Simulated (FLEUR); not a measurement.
# Magnetic order in a calculation of RbNiCl₃

RbNiCl₃ in the hexagonal space group P6₃/mmc. Collinear spins, PBE+U in FLEUR. Arrows show the moments; their direction in space is only a way to draw them. Other atoms are drawn small. Thin lines mark a cell that repeats in the calculation.

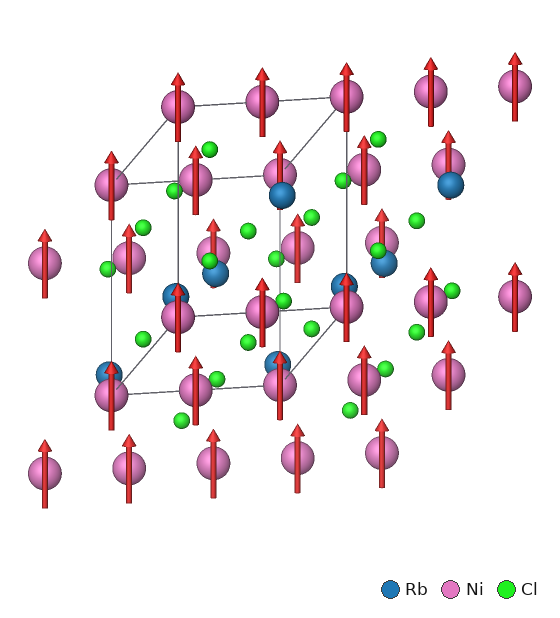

The Ni atoms carry 1.67 μB each, as FLEUR attributes them to the atoms. All Ni moments point the same way: the order is ferromagnetic. Whether this order is the lowest in energy takes runs of other orders to tell.

Measured cost: 14 min on 4 MPI ranks of Arm Neoverse V1, shared host (FLEUR, SCF, PBE+U, LAPW, spin-polarised, RbNiCl3, 10 atoms, k-mesh 4×4×4).
